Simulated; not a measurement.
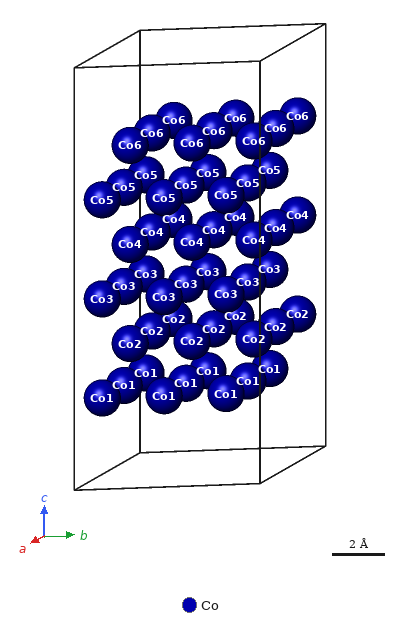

Fig. 1: The input geometry (spheres-only view of the 3 × 3 repeat of the cell, with the vacuum cut short, seen slightly off an axis; atoms are numbered from 1 in the order of the input).

# Geometry relaxation, with input and output: Co (part 1 of 4)

Co (slab, 6 atoms in the cell), computed with DFT, PBEsol, plane waves, PAW, spin-polarised.

The structure derives from an entry of the Crystallography Open Database. Figures and captions count atoms from 1; the log counts them from 0 in places.

The input
```yaml
crystal:
  lattice:
    - [2.4564222948, 0.0, 0.0]
    - [-1.2282111474, 2.1273241097, 0.0]
    - [0.0, 0.0, 24.9235339991]
  atoms:
    - { symbol: Co, position: [0.6666666667, 0.3333333333, 0.3009204072], spin: 1.8 }
    - { symbol: Co, position: [0.3333333333, 0.6666666667, 0.3805522443], spin: 1.8 }
    - { symbol: Co, position: [0.6666666667, 0.3333333333, 0.4601840814], spin: 1.8 }
    - { symbol: Co, position: [0.3333333333, 0.6666666667, 0.5398159186], spin: 1.8 }
    - { symbol: Co, position: [0.6666666667, 0.3333333333, 0.6194477557], spin: 1.8 }
    - { symbol: Co, position: [0.3333333333, 0.6666666667, 0.6990795928], spin: 1.8 }
basis:
  ecutwfc: 420
kpoints:
  mp_grid: { grid: [15, 15, 1] }
hamiltonian:
  xc: pbesol
scf:
  occupations: { method: tetrahedron_uncorrected }
  lower_state_search: "off"
output:
  forces: true
  eigenvalues: true
magnetization:
  spin_polarized: true
relax:
  adjacent_minimum: "off"
  f_tol: 0.02
  max_steps: 60
efield:
  axis: 3
  dipole_correction: true
  ramp_width: 0.04
```

Hardware: 2 threads of AMD EPYC (Zen 3), 192 GiB of memory available, shared host.

Command:
```bash
dft run input.yaml --threads 2 --pin off --max-ram 5120MiB --backend cpu --events-out ev --progress --plain --runs-dir out
```

The program's output
```
Warning: relax: with tetrahedron occupations the Hellmann–Feynman forces and the energy need not agree along the walk (scf.occupations.method in the input reference, under Limitations); prefer a smearing scheme for the relaxation and re-run the relaxed geometry with tetrahedron occupations for the final energies/DOS
Engine: dft, x86_64-unknown-linux-gnu
Pseudopotentials: kind: paw
Pseudopotential: Co, paw, valence charge 17, recommended cutoff 420 eV (normal), Co.paw
Functional definition: PBEsol
  exchange = pbesol_x
  correlation = pbesol_c
Crystal: 6 atoms, lattice volume = 130.241 Å³
Basis set: ecut = 420 eV, 2453 PW (Γ), exchange–correlation on 36×36×360 points (8 copies of the dense FFT grid, shifted against one another)
Bands: 68, of which v1, the nominal top of the filled ones, is band 51 counted from 1 (50 counted from 0)
Symmetry: 6 space group operations
k-points: 27 of 225 (time reversal used)
Non-local potential: Co, projectors of the file, l = 0: 3, l = 1: 2, l = 2: 3, l = 3: 1
PAW form: soft (Blöchl's): semilocal exchange-correlation on the pseudo side does not see the compensation charge
PAW frozen core: Co, regenerated for the run's functional, and the local potential with it (the file was generated under x = pbe(κ = 0.804, μ = 0.2195149727645171), c = pbe(β = 0.06672455060314922))
PAW one-centre angular grid: Co, 590 points (default); XC on 64 Gauss nodes
Initial density: superposition of atomic densities (neutral atoms: chi_scale 0, normalization atom)
Starting moments: Σ|m| = 10.8 μB on 6 of 6 sites
Initial wavefunctions: pseudopotential atomic-orbital guess
Functional: x = pbesol(κ = 0.804, μ = 0.12345679012345678), c = pbesol(β = 0.046)
SCF iter   1: F=—  HF=-30557.470247 eV  |F-HF|=—  |Δ(HF+E_count)|=         —  Δρ=6.31e-2 (↑1.43e-2 ↓6.31e-2)  dr2=4.29e1  dr2_m=1.29e0  M=9.698 μB ∫|m|=9.914 μB  β_m=0.30  ethr=3.10e-3  p=0.000 e·Å  D=4.49e-13 V/Å  ΔV_dip=-0.00 eV  dr2_dipole=1.69e-7  V_vac-E_F(+/−)=9.39/9.39 eV  ⟨swp⟩=9.9  Hψ=18402  notcnv=0  defer=47
efield: sawtooth ramp at fractional position 0.9800 (placed from the atoms, in the widest stretch of the axis that holds none; the zero of the levels goes with the place), width 0.0400; the density the first Hamiltonian is built on has a dipole p = 0.000 e·Å; the dipole correction subtracts the counter field D = 4.49e-13 V/Å, which shifts the + side's vacuum level by -0.00 eV against the − side's; the planar-averaged density in the ramp window peaks in size at 3.0e-6 e/Å³
preconditioner: auto → none  [metal: no gap  n_scr=20 (ndim 8)  ℏωp=23.9 eV  f_vac=0.470  sad-step TF]
SCF iter   2: F=—  HF=-30557.655451 eV  |F-HF|=—  |Δ(HF+E_count)|=   1.85e-1  Δρ=8.52e-2 (↑3.75e-2 ↓8.52e-2)  dr2=1.81e1  dr2_m=8.54e-1  M=9.283 μB ∫|m|=9.593 μB  β_m=0.30  ethr=3.10e-3  p=-0.000 e·Å  D=-1.47e-7 V/Å  ΔV_dip=0.00 eV  dr2_dipole=4.44e-7  V_vac-E_F(+/−)=9.57/9.57 eV  ⟨swp⟩=2.5  Hψ=5717  notcnv=0  defer=340  κ⁻¹=1.0e0(r=1)
SCF iter   3: F=—  HF=-30558.535834 eV  |F-HF|=—  |Δ(HF+E_count)|=   8.80e-1  Δρ=1.29e-1 (↑9.11e-2 ↓1.29e-1)  dr2=2.38e2  dr2_m=1.54e0  M=7.700 μB ∫|m|=8.167 μB  β_m=0.30  ethr=3.10e-3  p=-0.000 e·Å  D=-1.42e-4 V/Å  ΔV_dip=0.00 eV  dr2_dipole=1.68e-3  V_vac-E_F(+/−)=4.02/4.02 eV  ⟨swp⟩=4.2  Hψ=9376  notcnv=0  defer=339  κ⁻¹=2.1e-1(r=2)
SCF iter   4: F=—  HF=-30558.060496 eV  |F-HF|=—  |Δ(HF+E_count)|=   4.75e-1  Δρ=1.41e-1 (↑5.97e-2 ↓1.41e-1)  dr2=8.11e1  dr2_m=2.33e0  M=8.467 μB ∫|m|=8.904 μB  β_m=0.30  ethr=3.10e-3  p=0.002 e·Å  D=2.60e-3 V/Å  ΔV_dip=-0.06 eV  dr2_dipole=8.86e-1  V_vac-E_F(+/−)=5.04/5.10 eV  ⟨swp⟩=2.9  Hψ=5558  notcnv=0  defer=344  κ⁻¹=1.8e-2(r=3)
SCF iter   5: F=—  HF=-30563.056039 eV  |F-HF|=—  |Δ(HF+E_count)|=    5.00e0  Δρ=2.55e-1 (↑1.53e-1 ↓2.55e-1)  dr2=1.83e3  dr2_m=8.11e0  M=5.848 μB ∫|m|=6.388 μB  β_m=0.30  ethr=3.10e-3  p=-0.097 e·Å  D=-1.34e-1 V/Å  ΔV_dip=3.35 eV  dr2_dipole=1.11e3  V_vac-E_F(+/−)=7.60/4.25 eV  ⟨swp⟩=3.4  Hψ=5692  notcnv=0  defer=357  κ⁻¹=3.8e-3(r=4)
SCF iter   6: F=—  HF=-30556.089690 eV  |F-HF|=—  |Δ(HF+E_count)|=    6.97e0  Δρ=3.46e-2 (↑3.41e-2 ↓3.46e-2)  dr2=3.86e0  dr2_m=1.21e0  M=9.051 μB ∫|m|=9.492 μB  β_m=1.00  ethr=3.10e-3  p=0.005 e·Å  D=6.29e-3 V/Å  ΔV_dip=-0.16 eV  dr2_dipole=4.85e-3  V_vac-E_F(+/−)=6.34/6.50 eV  ⟨swp⟩=2.4  Hψ=5277  notcnv=0  defer=361  κ⁻¹=4.6e-5(r=5)
SCF iter   7: F=—  HF=-30556.231306 eV  |F-HF|=—  |Δ(HF+E_count)|=   1.42e-1  Δρ=5.47e-2 (↑1.98e-2 ↓5.47e-2)  dr2=1.30e1  dr2_m=4.40e-1  M=9.124 μB ∫|m|=9.713 μB  β_m=0.30  ethr=3.10e-3  p=-0.011 e·Å  D=-1.54e-2 V/Å  ΔV_dip=0.39 eV  dr2_dipole=4.29e-1  V_vac-E_F(+/−)=6.02/5.63 eV  ⟨swp⟩=2.1  Hψ=5043  notcnv=0  defer=334  κ⁻¹=3.4e-5(r=6)
SCF iter   8: F=—  HF=-30556.068965 eV  |F-HF|=—  |Δ(HF+E_count)|=   1.62e-1  Δρ=1.25e-2 (↑1.06e-2 ↓1.25e-2)  dr2=3.98e-1  dr2_m=1.18e-1  M=9.359 μB ∫|m|=9.996 μB  β_m=1.00  ethr=3.10e-3  p=0.003 e·Å  D=3.78e-3 V/Å  ΔV_dip=-0.09 eV  dr2_dipole=1.89e-3  V_vac-E_F(+/−)=5.60/5.70 eV  ⟨swp⟩=2.0  Hψ=4263  notcnv=0  defer=333  κ⁻¹=5.8e-6(r=7)
SCF iter   9: F=—  HF=-30556.094147 eV  |F-HF|=—  |Δ(HF+E_count)|=   2.52e-2  Δρ=1.78e-2 (↑5.65e-3 ↓1.78e-2)  dr2=8.12e-1  dr2_m=6.74e-2  M=9.427 μB ∫|m|=10.135 μB  β_m=0.30  ethr=3.90e-4  p=0.002 e·Å  D=2.21e-3 V/Å  ΔV_dip=-0.06 eV  dr2_dipole=1.03e-1  V_vac-E_F(+/−)=5.46/5.52 eV  ⟨swp⟩=2.2  Hψ=5593  notcnv=0  defer=336  κ⁻¹=2.5e-6(r=8)
SCF iter  10: F=—  HF=-30556.129736 eV  |F-HF|=—  |Δ(HF+E_count)|=   3.56e-2  Δρ=8.36e-3 (↑3.64e-3 ↓8.36e-3)  dr2=2.20e-1  dr2_m=3.53e-2  M=9.480 μB ∫|m|=10.208 μB  β_m=0.30  ethr=3.90e-4  p=-0.001 e·Å  D=-1.51e-3 V/Å  ΔV_dip=0.04 eV  dr2_dipole=8.31e-2  V_vac-E_F(+/−)=5.31/5.27 eV  ⟨swp⟩=2.0  Hψ=3963  notcnv=0  defer=336  κ⁻¹=2.7e-6(r=8)
SCF iter  11: F=—  HF=-30556.160510 eV  |F-HF|=—  |Δ(HF+E_count)|=   3.08e-2  Δρ=6.01e-3 (↑4.13e-3 ↓6.01e-3)  dr2=1.21e-1  dr2_m=2.68e-2  M=9.525 μB ∫|m|=10.276 μB  β_m=0.30  ethr=2.16e-4  p=0.002 e·Å  D=3.38e-3 V/Å  ΔV_dip=-0.08 eV  dr2_dipole=6.10e-2  V_vac-E_F(+/−)=5.19/5.27 eV  ⟨swp⟩=1.9  Hψ=3974  notcnv=0  defer=336  κ⁻¹=8.4e-7(r=8)
SCF iter  12: F=—  HF=-30556.177861 eV  |F-HF|=—  |Δ(HF+E_count)|=   1.74e-2  Δρ=5.43e-3 (↑3.85e-3 ↓5.43e-3)  dr2=7.01e-2  dr2_m=2.30e-2  M=9.562 μB ∫|m|=10.334 μB  β_m=1.20  ethr=1.18e-4  p=-0.000 e·Å  D=-3.52e-4 V/Å  ΔV_dip=0.01 eV  dr2_dipole=3.76e-2  V_vac-E_F(+/−)=5.20/5.20 eV  ⟨swp⟩=1.8  Hψ=3914  notcnv=0  defer=336
Mixer restart at iter 12: flushing history
spin-set hold released at iteration 12 (site moments contracting): the magnetisation degrees of freedom join the quasi-Newton model from the next iteration; the mixer history was flushed
SCF iter  13: F=—  HF=-30559.018550 eV  |F-HF|=—  |Δ(HF+E_count)|=    2.84e0  Δρ=1.77e-1 (↑8.53e-2 ↓1.77e-1)  dr2=7.59e2  dr2_m=4.78e0  M=7.958 μB ∫|m|=8.688 μB  β_m=1.20  ethr=6.87e-5  p=-0.070 e·Å  D=-9.74e-2 V/Å  ΔV_dip=2.43 eV  dr2_dipole=4.85e2  V_vac-E_F(+/−)=6.34/3.92 eV  ⟨swp⟩=4.7  Hψ=6749  notcnv=0  defer=340  κ⁻¹=1.0e0(r=1)
SCF iter  14: F=—  HF=-30556.205922 eV  |F-HF|=—  |Δ(HF+E_count)|=    2.81e0  Δρ=1.57e-2 (↑4.62e-3 ↓1.57e-2)  dr2=2.39e0  dr2_m=3.90e-2  M=9.590 μB ∫|m|=10.397 μB  β_m=1.20  ethr=6.87e-5  p=0.002 e·Å  D=2.52e-3 V/Å  ΔV_dip=-0.06 eV  dr2_dipole=5.87e-1  V_vac-E_F(+/−)=5.22/5.28 eV  ⟨swp⟩=3.1  Hψ=6267  notcnv=0  defer=368  κ⁻¹=3.3e-4(r=2)
SCF iter  15: F=—  HF=-30556.188614 eV  |F-HF|=—  |Δ(HF+E_count)|=   1.73e-2  Δρ=9.45e-3 (↑2.82e-3 ↓9.45e-3)  dr2=7.67e-1  dr2_m=1.47e-2  M=9.575 μB ∫|m|=10.383 μB  β_m=1.20  ethr=6.87e-5  p=0.001 e·Å  D=2.02e-3 V/Å  ΔV_dip=-0.05 eV  dr2_dipole=8.77e-2  V_vac-E_F(+/−)=5.11/5.16 eV  ⟨swp⟩=2.3  Hψ=4624  notcnv=0  defer=340  κ⁻¹=3.1e-5(r=3)
SCF iter  16: F=—  HF=-30556.187020 eV  |F-HF|=—  |Δ(HF+E_count)|=   1.59e-3  Δρ=8.12e-3 (↑2.22e-3 ↓8.12e-3)  dr2=3.96e-1  dr2_m=1.33e-2  M=9.597 μB ∫|m|=10.408 μB  β_m=1.20  ethr=6.87e-5  p=0.003 e·Å  D=4.01e-3 V/Å  ΔV_dip=-0.10 eV  dr2_dipole=2.02e-1  V_vac-E_F(+/−)=5.17/5.27 eV  ⟨swp⟩=2.1  Hψ=4073  notcnv=0  defer=340  κ⁻¹=3.0e-6(r=4)
SCF iter  17: F=—  HF=-30556.193358 eV  |F-HF|=—  |Δ(HF+E_count)|=   6.34e-3  Δρ=8.41e-3 (↑2.71e-3 ↓8.41e-3)  dr2=3.72e-1  dr2_m=1.35e-2  M=9.603 μB ∫|m|=10.424 μB  β_m=1.20  ethr=6.87e-5  p=-0.001 e·Å  D=-1.27e-3 V/Å  ΔV_dip=0.03 eV  dr2_dipole=4.98e-2  V_vac-E_F(+/−)=5.21/5.18 eV  ⟨swp⟩=2.1  Hψ=4428  notcnv=0  defer=340  κ⁻¹=1.6e-6(r=5)
SCF iter  18: F=—  HF=-30556.190810 eV  |F-HF|=—  |Δ(HF+E_count)|=   2.55e-3  Δρ=2.00e-3 (↑1.63e-3 ↓2.00e-3)  dr2=4.27e-2  dr2_m=2.40e-3  M=9.613 μB ∫|m|=10.439 μB  β_m=1.20  ethr=6.87e-5  p=-0.000 e·Å  D=-3.09e-4 V/Å  ΔV_dip=0.01 eV  dr2_dipole=2.54e-2  V_vac-E_F(+/−)=5.18/5.18 eV  ⟨swp⟩=2.1  Hψ=4395  notcnv=0  defer=338  κ⁻¹=2.1e-7(r=6)
SCF iter  19: F=—  HF=-30556.193593 eV  |F-HF|=—  |Δ(HF+E_count)|=   2.78e-3  Δρ=1.56e-3 (↑1.23e-3 ↓1.56e-3)  dr2=2.51e-2  dr2_m=1.52e-3  M=9.624 μB ∫|m|=10.458 μB  β_m=1.20  ethr=4.19e-5  p=0.000 e·Å  D=5.62e-5 V/Å  ΔV_dip=-0.00 eV  dr2_dipole=1.55e-2  V_vac-E_F(+/−)=5.18/5.18 eV  ⟨swp⟩=1.4  Hψ=3631  notcnv=0  defer=338  κ⁻¹=1.1e-8(r=7)
SCF iter  20: F=—  HF=-30556.197361 eV  |F-HF|=—  |Δ(HF+E_count)|=   3.77e-3  Δρ=1.15e-3 (↑7.73e-4 ↓1.15e-3)  dr2=9.03e-3  dr2_m=6.85e-4  M=9.641 μB ∫|m|=10.486 μB  β_m=1.20  ethr=2.46e-5  p=-0.000 e·Å  D=-3.69e-4 V/Å  ΔV_dip=0.01 eV  dr2_dipole=4.63e-3  V_vac-E_F(+/−)=5.18/5.17 eV  ⟨swp⟩=1.8  Hψ=4080  notcnv=0  defer=338  κ⁻¹=7.9e-9(r=8)
SCF iter  21: F=—  HF=-30556.199246 eV  |F-HF|=—  |Δ(HF+E_count)|=   1.89e-3  Δρ=8.30e-4 (↑5.20e-4 ↓8.30e-4)  dr2=4.58e-3  dr2_m=3.30e-4  M=9.652 μB ∫|m|=10.504 μB  β_m=1.20  ethr=8.86e-6  p=-0.000 e·Å  D=-3.60e-4 V/Å  ΔV_dip=0.01 eV  dr2_dipole=2.43e-3  V_vac-E_F(+/−)=5.17/5.17 eV  ⟨swp⟩=2.0  Hψ=4350  notcnv=0  defer=338  κ⁻¹=1.9e-8(r=8)
SCF iter  22: F=—  HF=-30556.202031 eV  |F-HF|=—  |Δ(HF+E_count)|=   2.78e-3  Δρ=2.15e-4 (↑1.48e-4 ↓2.15e-4)  dr2=1.83e-4  dr2_m=2.32e-5  M=9.675 μB ∫|m|=10.545 μB  β_m=1.20  ethr=4.49e-6  p=0.000 e·Å  D=5.01e-5 V/Å  ΔV_dip=-0.00 eV  dr2_dipole=8.06e-5  V_vac-E_F(+/−)=5.16/5.16 eV  ⟨swp⟩=2.4  Hψ=5361  notcnv=0  defer=338  κ⁻¹=1.2e-6(r=8)
SCF iter  23: F=—  HF=-30556.202554 eV  |F-HF|=—  |Δ(HF+E_count)|=   5.23e-4  Δρ=1.30e-4 (↑5.03e-5 ↓1.30e-4)  dr2=1.24e-4  dr2_m=5.63e-6  M=9.684 μB ∫|m|=10.562 μB  β_m=1.20  ethr=1.79e-7  p=0.000 e·Å  D=5.27e-5 V/Å  ΔV_dip=-0.00 eV  dr2_dipole=6.98e-5  V_vac-E_F(+/−)=5.16/5.16 eV  ⟨swp⟩=3.1  Hψ=7511  notcnv=0  defer=338  κ⁻¹=1.1e-5(r=8)
SCF iter  24: F=—  HF=-30556.202613 eV  |F-HF|=—  |Δ(HF+E_count)|=   5.83e-5  Δρ=1.00e-4 (↑3.52e-5 ↓1.00e-4)  dr2=5.58e-5  dr2_m=2.99e-6  M=9.687 μB ∫|m|=10.566 μB  β_m=1.20  ethr=1.22e-7  p=0.000 e·Å  D=8.53e-6 V/Å  ΔV_dip=-0.00 eV  dr2_dipole=2.16e-5  V_vac-E_F(+/−)=5.16/5.16 eV  ⟨swp⟩=2.2  Hψ=3985  notcnv=0  defer=338  κ⁻¹=3.2e-6(r=8)
SCF iter  25: F=—  HF=-30556.202644 eV  |F-HF|=—  |Δ(HF+E_count)|=   3.14e-5  Δρ=6.89e-5 (↑1.75e-5 ↓6.89e-5)  dr2=1.24e-5  dr2_m=1.39e-6  M=9.690 μB ∫|m|=10.571 μB  β_m=1.20  ethr=5.47e-8  p=0.000 e·Å  D=2.30e-5 V/Å  ΔV_dip=-0.00 eV  dr2_dipole=3.45e-6  V_vac-E_F(+/−)=5.16/5.16 eV  ⟨swp⟩=2.4  Hψ=5654  notcnv=0  defer=338  κ⁻¹=8.0e-6(r=8)
SCF iter  26: F=—  HF=-30556.202642 eV  |F-HF|=—  |Δ(HF+E_count)|=   2.31e-6  Δρ=1.97e-4 (↑6.01e-5 ↓1.97e-4)  dr2=1.27e-4  dr2_m=7.13e-6  M=9.693 μB ∫|m|=10.576 μB  β_m=1.20  ethr=9.80e-9  p=-0.000 e·Å  D=-2.35e-5 V/Å  ΔV_dip=0.00 eV  dr2_dipole=6.32e-6  V_vac-E_F(+/−)=5.16/5.16 eV  ⟨swp⟩=5.0  Hψ=11509  notcnv=0  κ⁻¹=1.4e-4(r=8)
SCF iter  27: F=—  HF=-30556.202650 eV  |F-HF|=—  |Δ(HF+E_count)|=   8.48e-6  Δρ=1.30e-4 (↑4.25e-5 ↓1.30e-4)  dr2=8.93e-5  dr2_m=2.74e-6  M=9.691 μB ∫|m|=10.573 μB  β_m=1.20  ethr=1.22e-8  p=0.000 e·Å  D=4.12e-5 V/Å  ΔV_dip=-0.00 eV  dr2_dipole=2.46e-7  V_vac-E_F(+/−)=5.16/5.17 eV  ⟨swp⟩=3.1  Hψ=6193  notcnv=0  defer=338  κ⁻¹=2.2e-4(r=8)
SCF iter  28: F=—  HF=-30556.202647 eV  |F-HF|=—  |Δ(HF+E_count)|=   3.23e-6  Δρ=5.77e-5 (↑2.15e-5 ↓5.77e-5)  dr2=1.80e-5  dr2_m=7.28e-7  M=9.690 μB ∫|m|=10.571 μB  β_m=1.20  ethr=1.22e-8  p=-0.000 e·Å  D=-2.43e-5 V/Å  ΔV_dip=0.00 eV  dr2_dipole=3.01e-6  V_vac-E_F(+/−)=5.16/5.16 eV  ⟨swp⟩=2.6  Hψ=5791  notcnv=0  defer=338  κ⁻¹=1.3e-4(r=8)
SCF iter  29: F=—  HF=-30556.202646 eV  |F-HF|=—  |Δ(HF+E_count)|=   9.05e-7  Δρ=6.42e-5 (↑1.32e-5 ↓6.42e-5)  dr2=2.03e-5  dr2_m=1.31e-6  M=9.690 μB ∫|m|=10.570 μB  β_m=1.20  ethr=1.22e-8  p=0.000 e·Å  D=5.39e-5 V/Å  ΔV_dip=-0.00 eV  dr2_dipole=1.15e-5  V_vac-E_F(+/−)=5.16/5.17 eV  ⟨swp⟩=2.8  Hψ=3985  notcnv=0  defer=338  κ⁻¹=4.0e-5(r=8)
iter 30 did not close the SCF: its close was put off until two iterations running show no level that it waits for move by more than its bar (scf_convergence_deferred on its scf_iter line)
SCF iter  30: F=-30556.202649 eV  HF=-30556.202653 eV  |F-HF|=3.90e-6  |Δ(HF+E_count)|=   6.62e-6  Δρ=3.98e-5 (↑8.08e-6 ↓3.98e-5)  dr2=4.47e-6  dr2_m=3.89e-7  M=9.691 μB ∫|m|=10.573 μB  β_m=1.20  ethr=9.80e-9  p=-0.000 e·Å  D=-3.46e-6 V/Å  ΔV_dip=0.00 eV  dr2_dipole=1.11e-6  V_vac-E_F(+/−)=5.17/5.17 eV  ⟨swp⟩=3.0  Hψ=14223  notcnv=0  κ⁻¹=3.7e-4(r=8)
SCF iter  31: F=-30556.202652 eV  HF=-30556.202653 eV  |F-HF|=1.00e-6  |Δ(HF+E_count)|=   3.49e-7  Δρ=2.50e-5 (↑5.85e-6 ↓2.50e-5)  dr2=1.68e-6  dr2_m=1.71e-7  M=9.691 μB ∫|m|=10.573 μB  ethr=4.38e-9  p=-0.000 e·Å  D=-4.43e-6 V/Å  ΔV_dip=0.00 eV  dr2_dipole=4.20e-7  V_vac-E_F(+/−)=5.17/5.17 eV  ⟨swp⟩=1.5  Hψ=8779  notcnv=0
SCF 1 converged in 31 iterations: F = -30556.202652 eV  dr2 = 1.68e-6
  greatest PAW one-centre occupation: 1.002 electrons in one spin orbital (limit 2), on the Co atom at site 0 (counted from 0), in its partial waves of l = 1
relax step   1: F+E_penalty+E_count = -30556.20265227 eV  Δ(F+E_penalty+E_count) = +0.000e0 eV  max|allowed force component| = 4.502e-1 eV/Å  Δτ_max = 0.0000 Å  (31 SCF iters, dr2 threshold 1.00e-5 eV, accepted)
Initial density: handed on by an earlier stage of this run
Starting moments: Σ|m| = 10.8 μB on 6 of 6 sites; this step starts from the density that it was given
Initial wavefunctions: those handed on with the density
iter 1 solved again at ethr=2.15e-5 eV; its pass at ethr=3.10e-3 eV (dr2=2.20e-2 eV) is discarded
```

Timing: the run behind this (6 atoms in its input) needed 2.8 min of wall time on 2 threads of AMD EPYC 7R43 (Zen 3). The machine was shared with other jobs. The program was a development build.
